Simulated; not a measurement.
## H_i (bond centre, by F) (+1) in a 64-atom cell of InF3 (R-3c)

How does the lattice of InF3 (R-3c) respond to H_i (bond centre, by F) at charge +1, and which states lie at the filling edge? The model is a cell of 64 host atoms with 1 H put in.

Main program and level: unnamed code; plane-wave PAW DFT, PBEsol; relaxation and single points of a defect supercell at fixed charge in a uniform background.

### 1. Set-up

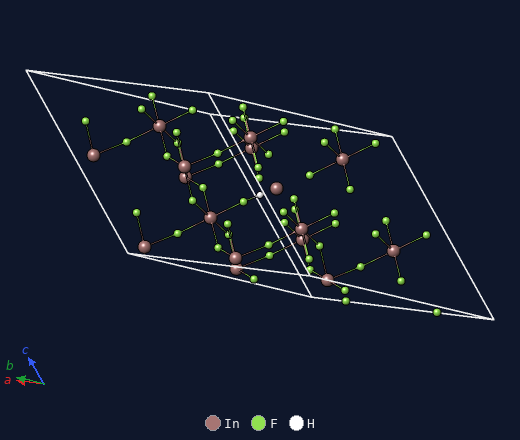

The cell as given, from a free direction (indium brown, fluorine green, hydrogen white). Bonds to atoms that aren't drawn are left out. Some periodic images of atoms are drawn too.

The cell holds 65 atoms: 16 In, 48 F and 1 H. Cell: a = 11.500 Å, b = 11.500 Å, c = 11.500 Å, α = 55.9°, β = 55.9°, γ = 55.9°. It derives from InF3 (space group R-3c). Nearest the centre at fractional (0.276, 0.349, 0.688): H65 at 0.00 Å, F16 at 1.02 Å, In10 at 1.06 Å, F15 at 2.30 Å, F12 at 2.30 Å, F14 at 2.37 Å, F11 at 2.37 Å, In57 at 2.98 Å. The cell carries charge +1.

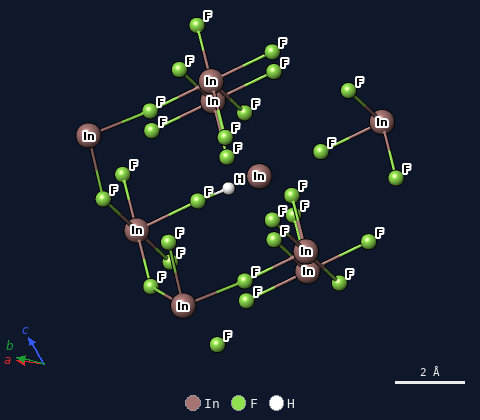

The atoms within 5 Å of the centre. Bonds to atoms that aren't drawn are left out.

The host's dielectric constants go in as inputs: (2.34, 2.34, 2.39) for the electrons alone, (6.02, 6.02, 6.89) with the ions, from a response run on this crystal (DFPT, PBEsol) at that run's own cell.

The cell's shortest repeat is 10.8 Å.

### 2. Relaxing the atoms, PBEsol

Each atom starts 0.05 Å or so off its site in a random direction. Forces are taken at one point at (¼, ¼, ¼). The cell holds 1 electron fewer than the neutral one, with a uniform background that keeps it neutral on the whole.

qp1.relax/input.yaml

```yaml
crystal:
  lattice:
    - [5.39353936, 3.1139614, 9.66800456]
    - [-5.39353936, 3.1139614, 9.66800456]
    - [0.0, -6.2279228, 9.66800456]
  atoms:
    - { symbol: In, position: [0.0, 0.0, 0.0] }
    - { symbol: In, position: [0.25, 0.25, 0.25] }
    - { symbol: F, position: [0.43667034, 0.125, 0.31332966] }
    - { symbol: F, position: [0.125, 0.31332966, 0.43667034] }
    - { symbol: F, position: [0.18667034, 0.06332966, 0.375] }
    - { symbol: F, position: [0.375, 0.18667034, 0.06332966] }
    - { symbol: F, position: [0.06332966, 0.375, 0.18667034] }
    - { symbol: F, position: [0.31332966, 0.43667034, 0.125] }
    - { symbol: In, position: [0.0, 0.0, 0.5] }
    - { symbol: In, position: [0.25, 0.25, 0.75] }
    - { symbol: F, position: [0.43667034, 0.125, 0.81332966] }
    - { symbol: F, position: [0.125, 0.31332966, 0.93667034] }
    - { symbol: F, position: [0.18667034, 0.06332966, 0.875] }
    - { symbol: F, position: [0.375, 0.18667034, 0.56332966] }
    - { symbol: F, position: [0.06332966, 0.375, 0.68667034] }
    - { symbol: F, position: [0.31332966, 0.43667034, 0.625] }
    - { symbol: In, position: [0.0, 0.5, 0.0] }
    - { symbol: In, position: [0.25, 0.75, 0.25] }
    - { symbol: F, position: [0.43667034, 0.625, 0.31332966] }
    - { symbol: F, position: [0.125, 0.81332966, 0.43667034] }
    - { symbol: F, position: [0.18667034, 0.56332966, 0.375] }
    - { symbol: F, position: [0.375, 0.68667034, 0.06332966] }
    - { symbol: F, position: [0.06332966, 0.875, 0.18667034] }
    - { symbol: F, position: [0.31332966, 0.93667034, 0.125] }
    - { symbol: In, position: [0.0, 0.5, 0.5] }
    - { symbol: In, position: [0.25, 0.75, 0.75] }
    - { symbol: F, position: [0.43667034, 0.625, 0.81332966] }
    - { symbol: F, position: [0.125, 0.81332966, 0.93667034] }
    - { symbol: F, position: [0.18667034, 0.56332966, 0.875] }
    - { symbol: F, position: [0.375, 0.68667034, 0.56332966] }
    - { symbol: F, position: [0.06332966, 0.875, 0.68667034] }
    - { symbol: F, position: [0.31332966, 0.93667034, 0.625] }
    - { symbol: In, position: [0.5, 0.0, 0.0] }
    - { symbol: In, position: [0.75, 0.25, 0.25] }
    - { symbol: F, position: [0.93667034, 0.125, 0.31332966] }
    - { symbol: F, position: [0.625, 0.31332966, 0.43667034] }
    - { symbol: F, position: [0.68667034, 0.06332966, 0.375] }
    - { symbol: F, position: [0.875, 0.18667034, 0.06332966] }
    - { symbol: F, position: [0.56332966, 0.375, 0.18667034] }
    - { symbol: F, position: [0.81332966, 0.43667034, 0.125] }
    - { symbol: In, position: [0.5, 0.0, 0.5] }
    - { symbol: In, position: [0.75, 0.25, 0.75] }
    - { symbol: F, position: [0.93667034, 0.125, 0.81332966] }
    - { symbol: F, position: [0.625, 0.31332966, 0.93667034] }
    - { symbol: F, position: [0.68667034, 0.06332966, 0.875] }
    - { symbol: F, position: [0.875, 0.18667034, 0.56332966] }
    - { symbol: F, position: [0.56332966, 0.375, 0.68667034] }
    - { symbol: F, position: [0.81332966, 0.43667034, 0.625] }
    - { symbol: In, position: [0.5, 0.5, 0.0] }
    - { symbol: In, position: [0.75, 0.75, 0.25] }
    - { symbol: F, position: [0.93667034, 0.625, 0.31332966] }
    - { symbol: F, position: [0.625, 0.81332966, 0.43667034] }
    - { symbol: F, position: [0.68667034, 0.56332966, 0.375] }
    - { symbol: F, position: [0.875, 0.68667034, 0.06332966] }
    - { symbol: F, position: [0.56332966, 0.875, 0.18667034] }
    - { symbol: F, position: [0.81332966, 0.93667034, 0.125] }
    - { symbol: In, position: [0.5, 0.5, 0.5] }
    - { symbol: In, position: [0.75, 0.75, 0.75] }
    - { symbol: F, position: [0.93667034, 0.625, 0.81332966] }
    - { symbol: F, position: [0.625, 0.81332966, 0.93667034] }
    - { symbol: F, position: [0.68667034, 0.56332966, 0.875] }
    - { symbol: F, position: [0.875, 0.68667034, 0.56332966] }
    - { symbol: F, position: [0.56332966, 0.875, 0.68667034] }
    - { symbol: F, position: [0.81332966, 0.93667034, 0.625] }
    - { symbol: H, position: [0.276073, 0.348927, 0.6875] }
  host:
    repeats: [2, 2, 2]
    atoms:
      - { symbol: In, position: [0.0, 0.0, 0.0] }
      - { symbol: In, position: [0.5, 0.5, 0.5] }
      # ... 6 more atoms of the perfect host
total_charge: 1
basis:
  ecutwfc: 420
  xc_grid: 2
hamiltonian:
  xc: pbesol
kpoints:
  mp_grid: { grid: [1, 1, 1], shift: [0.25, 0.25, 0.25] }
scf:
  occupations: { method: fixed }
  max_iter: 60
output:
  forces: true
  charged_corrections:
    epsilon: [2.34, 2.34, 2.39]
    static_epsilon: [6.02, 6.02, 6.89]
    defect_position: [0.276073, 0.348927, 0.6875]
relax:
  f_tol: 0.02
  max_steps: 80
  random_displacement: { amplitude: 0.05, seed: 1274 }
checkpoint:
  write: "../qp1.relax.run"
  compress: false
  write_wavefunctions: true
  write_every: 100000
```

Launch:

```bash
> dft run input.yaml --threads 4 --pin off --max-ram 7536MiB --backend cpu --events-out ev --progress --plain --runs-dir out
```

Numbers of over 12 decimals in the logs are rounded to 6 here.

What it wrote:

```text
[... repeated set-up lines and file paths are left out, and long positions are rounded to six places ...]
Engine: dft, x86_64-unknown-linux-gnu
Pseudopotentials: kind: paw
Pseudopotential: In, paw, valence charge 13, recommended cutoff 420 eV (normal), In.paw
Pseudopotential: F, paw, valence charge 7, recommended cutoff 420 eV (normal), F.paw
Pseudopotential: H, paw, valence charge 1, recommended cutoff 420 eV (normal), H.paw
Functional definition: PBEsol
  exchange = pbesol_x
  correlation = pbesol_c
Crystal: 65 atoms, lattice volume = 974.261 Å³
Basis set: ecut = 420 eV, 19017 PW (Γ), exchange–correlation on 160×160×160 points (8 copies of the dense FFT grid, shifted against one another)
Bands: 337, of which v1, the nominal top of the filled ones, is band 272 counted from 1 (271 counted from 0)
Symmetry: 1 space group operations
k-points: 1
Non-local potential: In, projectors of the file, l = 0: 2, l = 1: 2, l = 2: 2, l = 3: 2
Non-local potential: F, projectors of the file, l = 0: 2, l = 1: 2, l = 2: 1
Non-local potential: H, projectors of the file, l = 0: 2, l = 1: 1
PAW form: soft (Blöchl's): semilocal exchange-correlation on the pseudo side does not see the compensation charge
PAW frozen core: In, regenerated for the run's functional, and the local potential with it (the file was generated under x = pbe(κ = 0.804, μ = 0.219515), c = pbe(β = 0.066725))
PAW frozen core: F, regenerated for the run's functional, and the local potential with it (the file was generated under x = pbe(κ = 0.804, μ = 0.219515), c = pbe(β = 0.066725))
PAW one-centre angular grid: In, 590 points (default); XC on 64 Gauss nodes
PAW one-centre angular grid: F, 110 points (default); XC on 64 Gauss nodes
PAW one-centre angular grid: H, 110 points (default); XC on 64 Gauss nodes
Initial density: superposition of atomic densities (neutral atoms scaled as one to the charged cell's electrons: chi_scale 0, normalization atom), corrected by the library's trained network
Initial wavefunctions: pseudopotential atomic-orbital guess
Functional: x = pbesol(κ = 0.804, μ = 0.123457), c = pbesol(β = 0.046)
SCF iter   1: F=—  HF=-126862.569200 eV  |F-HF|=—  |Δ(HF+E_count)|=         —  Δρ=1.22e-2  dr2=1.73e0  ethr=1.77e-3  ⟨swp⟩=5.0  Hψ=1358  notcnv=0  defer=63
preconditioner: auto → Resta (q_TF=auto, 2.476 Å⁻¹)  ε∞=3.4  [insulator: Δε(μ)=3.604 eV  Ē_g=18.068 eV  n_scr=258 (ndim 8)  ℏωp=27.7 eV  f_vac=0.220  ε∞_Penn≈3.4]
SCF iter   2: F=—  HF=-126862.068637 eV  |F-HF|=—  |Δ(HF+E_count)|=   5.01e-1  Δρ=4.30e-3  dr2=3.72e-1  ethr=3.18e-4  ⟨swp⟩=3.0  Hψ=639  notcnv=0  defer=63
SCF iter   3: F=—  HF=-126861.946737 eV  |F-HF|=—  |Δ(HF+E_count)|=   1.22e-1  Δρ=2.17e-3  dr2=9.88e-2  ethr=6.84e-5  ⟨swp⟩=3.0  Hψ=639  notcnv=0  defer=63
SCF iter   4: F=—  HF=-126861.906336 eV  |F-HF|=—  |Δ(HF+E_count)|=   4.04e-2  Δρ=8.80e-4  dr2=8.28e-3  ethr=1.82e-5  ⟨swp⟩=3.0  Hψ=556  notcnv=0  defer=63
SCF iter   5: F=—  HF=-126861.904168 eV  |F-HF|=—  |Δ(HF+E_count)|=   2.17e-3  Δρ=5.58e-4  dr2=2.27e-3  ethr=1.52e-6  ⟨swp⟩=2.0  Hψ=637  notcnv=0  defer=63
SCF iter   6: F=—  HF=-126861.903866 eV  |F-HF|=—  |Δ(HF+E_count)|=   3.02e-4  Δρ=1.64e-4  dr2=2.45e-4  ethr=4.17e-7  ⟨swp⟩=3.0  Hψ=555  notcnv=0  defer=63
SCF iter   7: F=—  HF=-126861.903928 eV  |F-HF|=—  |Δ(HF+E_count)|=   6.14e-5  Δρ=4.37e-5  dr2=2.13e-5  ethr=4.50e-8  ⟨swp⟩=3.0  Hψ=493  notcnv=0  defer=63
SCF iter   8: F=-126861.903947 eV  HF=-126861.903952 eV  |F-HF|=5.42e-6  |Δ(HF+E_count)|=   2.47e-5  Δρ=4.06e-5  dr2=9.78e-6  ethr=1.84e-9  ⟨swp⟩=4.0  Hψ=1080  notcnv=0
SCF 1 converged in 8 iterations: F = -126861.903947 eV  dr2 = 9.78e-6
  greatest PAW one-centre occupation: 0.993 electrons in one spin orbital (limit 2), on the In atom at site 8 (counted from 0), in its partial waves of l = 2
relax step   1: F+E_penalty+E_count = -126861.90394686 eV  Δ(F+E_penalty+E_count) = +0.000e0 eV  max|allowed force component| = 2.396e1 eV/Å  Δτ_max = 0.0000 Å  (8 SCF iters, dr2 threshold 1.00e-5 eV, accepted)
[... the SCF cycles and remarks between the steps are left out from here to the last step ...]
relax step   2: F+E_penalty+E_count = -126868.48040721 eV  Δ(F+E_penalty+E_count) = -6.576e0 eV  max|allowed force component| = 8.159e0 eV/Å  Δτ_max = 0.1590 Å  (7 SCF iters, dr2 threshold 1.00e-4 eV, accepted)
relax step   3: F+E_penalty+E_count = -126870.62142685 eV  Δ(F+E_penalty+E_count) = -2.141e0 eV  max|allowed force component| = 3.175e0 eV/Å  Δτ_max = 0.1465 Å  (7 SCF iters, dr2 threshold 1.00e-4 eV, accepted)
relax step   4: F+E_penalty+E_count = -126871.57763743 eV  Δ(F+E_penalty+E_count) = -9.562e-1 eV  max|allowed force component| = 8.991e-1 eV/Å  Δτ_max = 0.1946 Å  (6 SCF iters, dr2 threshold 1.00e-4 eV, accepted)
relax step   5: F+E_penalty+E_count = -126871.93807970 eV  Δ(F+E_penalty+E_count) = -3.604e-1 eV  max|allowed force component| = 7.938e-1 eV/Å  Δτ_max = 0.1949 Å  (6 SCF iters, dr2 threshold 6.48e-5 eV, accepted)
relax step   6: F+E_penalty+E_count = -126872.16683038 eV  Δ(F+E_penalty+E_count) = -2.288e-1 eV  max|allowed force component| = 7.801e-1 eV/Å  Δτ_max = 0.1953 Å  (6 SCF iters, dr2 threshold 5.05e-5 eV, accepted)
relax step   7: F+E_penalty+E_count = -126872.38139427 eV  Δ(F+E_penalty+E_count) = -2.146e-1 eV  max|allowed force component| = 1.768e0 eV/Å  Δτ_max = 0.1953 Å  (5 SCF iters, dr2 threshold 1.00e-4 eV, accepted)
relax step   8: F+E_penalty+E_count = -126872.64938552 eV  Δ(F+E_penalty+E_count) = -2.680e-1 eV  max|allowed force component| = 1.662e0 eV/Å  Δτ_max = 0.2000 Å  (6 SCF iters, dr2 threshold 1.00e-4 eV, accepted)
relax step   9: F+E_penalty+E_count = -126872.86978536 eV  Δ(F+E_penalty+E_count) = -2.204e-1 eV  max|allowed force component| = 6.141e-1 eV/Å  Δτ_max = 0.1947 Å  (6 SCF iters, dr2 threshold 1.00e-4 eV, accepted)
relax step  10: F+E_penalty+E_count = -126872.94642618 eV  Δ(F+E_penalty+E_count) = -7.664e-2 eV  max|allowed force component| = 6.044e-1 eV/Å  Δτ_max = 0.2000 Å  (6 SCF iters, dr2 threshold 5.15e-5 eV, accepted)
relax step  11: F+E_penalty+E_count = -126872.98709028 eV  Δ(F+E_penalty+E_count) = -4.066e-2 eV  max|allowed force component| = 2.024e-1 eV/Å  Δτ_max = 0.1112 Å  (5 SCF iters, dr2 threshold 4.99e-5 eV, accepted)
relax step  12: F+E_penalty+E_count = -126872.99852644 eV  Δ(F+E_penalty+E_count) = -1.144e-2 eV  max|allowed force component| = 6.064e-2 eV/Å  Δτ_max = 0.0552 Å  (6 SCF iters, dr2 threshold 4.59e-6 eV, accepted)
relax step  13: F+E_penalty+E_count = -126873.00228613 eV  Δ(F+E_penalty+E_count) = -3.760e-3 eV  max|allowed force component| = 1.006e-1 eV/Å  Δτ_max = 0.0628 Å  (8 SCF iters, accepted)
relax step  14: F+E_penalty+E_count = -126873.01798423 eV  Δ(F+E_penalty+E_count) = -1.570e-2 eV  max|allowed force component| = 2.364e-1 eV/Å  Δτ_max = 0.1813 Å  (8 SCF iters, dr2 threshold 9.08e-7 eV, accepted)
relax step  15: F+E_penalty+E_count = -126873.17572078 eV  Δ(F+E_penalty+E_count) = -1.577e-1 eV  max|allowed force component| = 5.572e-1 eV/Å  Δτ_max = 0.2000 Å  (6 SCF iters, dr2 threshold 5.59e-5 eV, accepted)
relax step  16: F+E_penalty+E_count = -126873.33344347 eV  Δ(F+E_penalty+E_count) = -1.577e-1 eV  max|allowed force component| = 3.389e-1 eV/Å  Δτ_max = 0.1950 Å  (5 SCF iters, dr2 threshold 1.00e-4 eV, accepted)
relax step  17: F+E_penalty+E_count = -126873.42326580 eV  Δ(F+E_penalty+E_count) = -8.982e-2 eV  max|allowed force component| = 5.970e-2 eV/Å  Δτ_max = 0.1566 Å  (7 SCF iters, dr2 threshold 4.25e-5 eV, accepted)
relax step  18: F+E_penalty+E_count = -126873.42501727 eV  Δ(F+E_penalty+E_count) = -1.751e-3 eV  max|allowed force component| = 5.571e-2 eV/Å  Δτ_max = 0.0396 Å  (8 SCF iters, accepted)
SCF iter   1: F=—  HF=-126873.426939 eV  |F-HF|=—  |Δ(HF+E_count)|=         —  Δρ=8.24e-4  dr2=1.97e-3  ethr=4.73e-6  ⟨swp⟩=5.0  Hψ=849  notcnv=0  defer=63
SCF iter   2: F=—  HF=-126873.426427 eV  |F-HF|=—  |Δ(HF+E_count)|=   5.11e-4  Δρ=3.80e-4  dr2=3.49e-4  ethr=3.61e-7  ⟨swp⟩=2.0  Hψ=533  notcnv=0  defer=61
SCF iter   3: F=—  HF=-126873.426405 eV  |F-HF|=—  |Δ(HF+E_count)|=   2.27e-5  Δρ=6.91e-5  dr2=2.51e-5  ethr=6.41e-8  ⟨swp⟩=2.0  Hψ=452  notcnv=0  defer=57
SCF iter   4: F=—  HF=-126873.426001 eV  |F-HF|=—  |Δ(HF+E_count)|=   4.04e-4  Δρ=3.88e-5  dr2=1.02e-5  ethr=4.62e-9  ⟨swp⟩=3.0  Hψ=554  notcnv=0  defer=57
SCF iter   5: F=—  HF=-126873.425999 eV  |F-HF|=—  |Δ(HF+E_count)|=   1.86e-6  Δρ=8.14e-6  dr2=7.32e-7  ethr=1.87e-9  ⟨swp⟩=3.0  Hψ=553  notcnv=0  defer=57
SCF iter   6: F=—  HF=-126873.425999 eV  |F-HF|=—  |Δ(HF+E_count)|=   1.71e-7  Δρ=4.58e-6  dr2=1.33e-7  ethr=1.35e-10  ⟨swp⟩=3.0  Hψ=554  notcnv=0  defer=57
SCF iter   7: F=-126873.425999 eV  HF=-126873.425999 eV  |F-HF|=8.73e-11  |Δ(HF+E_count)|=   8.48e-9  Δρ=1.77e-6  dr2=2.21e-8  ethr=1.84e-11  ⟨swp⟩=4.0  Hψ=950  notcnv=0
SCF 19 converged in 7 iterations: F = -126873.425999 eV  dr2 = 2.21e-8
relax step  19: F+E_penalty+E_count = -126873.42599934 eV  Δ(F+E_penalty+E_count) = -9.821e-4 eV  max|allowed force component| = 5.689e-3 eV/Å  Δτ_max = 0.0182 Å  (7 SCF iters, accepted)
NSCF: frozen V_eff on 1 k-points
the band table was solved once a step of the walk had ended and its energy, with any forces and stress, was formed, with the checks that follow a solve (1374 applications of the Hamiltonian). They found nothing against the state; [...]
SCF converged after 7 iterations
Free energy (F): -126873.425999 eV
Harris-Foulkes:  -126873.425999 eV  (|F-HF|=8.73e-11)
Internal energy: -126873.425999 eV  (E = F + TS)
E sigma→0 (E₀):  -126873.425999 eV
Fermi energy:    0.981979 eV
--- Per-component energies (eV) ---
  E_band       = -3425.666548
  E_kinetic    = 13802.318003
  E_local      = -52992.440458  (includes V_loc(G=0)·N_el)
  E_nonlocal   = 9529.966235
  E_hartree    = 20412.692416
  E_xc         = -7120.711289
  E_vxc        = -6382.629083  (∫ρ·V_xc dr)
  E_paw        = -74776.865799  (= ΣΔE_a)
  E_vpaw       = -8208.358686  (= ΣTr[D̂ρ^β])
  E_aug_tail   = 0.097377  (compensation charges beyond the density's cutoff)
  E_ewald      = -35734.294171
  E_core_change = 5.811687  (= ΣΔE_core)
  E_smearing   = -0.000000  (= −TS)
  E_closure    = -0.000000  (closes the sum)
  E_deformation_potential = 11.278786  (in the stress; not in F)
  Σ components = -126873.425999   (vs F -126873.425999, Δ=0.00e0)
--- Forces (eV/Å), atoms counted from 1 ---
  atom   1  In    -0.00127197     0.00346150     0.00321647
  atom   2  In     0.00093374     0.00263409     0.00084522
  [... 7 atoms left out ...]
  atom  10  In    -0.00039738     0.00368250     0.00168834
  atom  11  F      0.00266500    -0.00205821     0.00385142
  atom  12  F     -0.00137276    -0.00347800    -0.00014457
  atom  13  F     -0.00050216    -0.00167792    -0.00091537
  atom  14  F      0.00147711    -0.00092362    -0.00063225
  atom  15  F     -0.00289132     0.00147044    -0.00303986
  atom  16  F      0.00244333    -0.00238711    -0.00403824
  [... 19 atoms left out ...]
  atom  36  F      0.00094353     0.00181090    -0.00055497
  [... 20 atoms left out ...]
  atom  57  In    -0.00191235    -0.00568878     0.00002544
  [... 7 atoms left out ...]
  atom  65  H      0.00169311     0.00124246    -0.00214950
  max |Σ_I F_I| component: 1.03e-4 eV/Å
--- Charged-cell corrections in eV (Makov–Payne, q = +1.000 e, ε = [6.020, 6.020, 6.890]) ---
  F (periodic)     = -126873.425999  (uncorrected; the corrections below are reported, never added to it)
  E_corr1          = +0.333087  (monopole, q²α_M/2ε̄L, of the cell on which ε is isotropic)
  F Makov-Payne    = -126873.092912  (F + E_corr1; no measured alignment; for a localised charge, not one spread in a band: unchecked)
  no potential alignment in this run, which stands beside a crystal: run the host's input off dft write-host-input, and read the two finished runs by dft place-levels (neither reads a slab, a wire or a sheet, whose cell leaves a vacuum)
--- Band table (eV) ---
  k-point 0: bands = ["-21.0030", "-19.9972", "-19.2133", "-19.1317", [... 329 left out ...] "14.7052", "14.8449", "14.9885", "15.0268"]
--- Relaxed structure (19 steps of the walk, 19 accepted, 0 SCFs on fresh bases) ---
  F+E_penalty+E_count = -126873.42599934 eV   max|allowed force component| = 5.689e-3 eV/Å
  atoms:
    - { symbol: In, position: [0.000336, -0.005565, 0.000416] }
    - { symbol: In, position: [0.250989, 0.247035, 0.249747] }
    [... 7 atoms left out ...]
    - { symbol: In, position: [0.248358, 0.237840, 0.757487] }
    - { symbol: F, position: [0.434509, 0.128277, 0.814149] }
    - { symbol: F, position: [0.119902, 0.311542, 0.938007] }
    - { symbol: F, position: [0.191663, 0.049892, 0.876928] }
    - { symbol: F, position: [0.379618, 0.187635, 0.564089] }
    - { symbol: F, position: [0.071180, 0.375703, 0.683327] }
    - { symbol: F, position: [0.304880, 0.444342, 0.661111] }
    [... 19 atoms left out ...]
    - { symbol: F, position: [0.614228, 0.310775, 0.440311] }
    [... 20 atoms left out ...]
    - { symbol: In, position: [0.516214, 0.499743, 0.489653] }
    [... 7 atoms left out ...]
    - { symbol: H, position: [0.250676, 0.497445, 0.748978] }
```

Run time: 2 min. Hardware: 4 threads of Intel Xeon 6975P-C (Granite Rapids), shared host; peak memory 2.2 GiB; 7.3 min of CPU time.

(Continued in part 2 of 2.)

[Logs are printed without paths, hosts, clocks, repeated set-up lines and the standing remarks that a program may print on its own settings, such as how far it seeks lower states.]

[Hosts, paths, dates, database ids (printed as entryN), source tags and the programs' standing remarks are cut or masked in the printed files.]

[A defect's name tells the site on which it was built; relaxed atoms can leave that site.]

[For some hosts the program warned that the k-mesh of the response run may be too coarse for force constants and the static dielectric constant; such warnings are not shown here.]
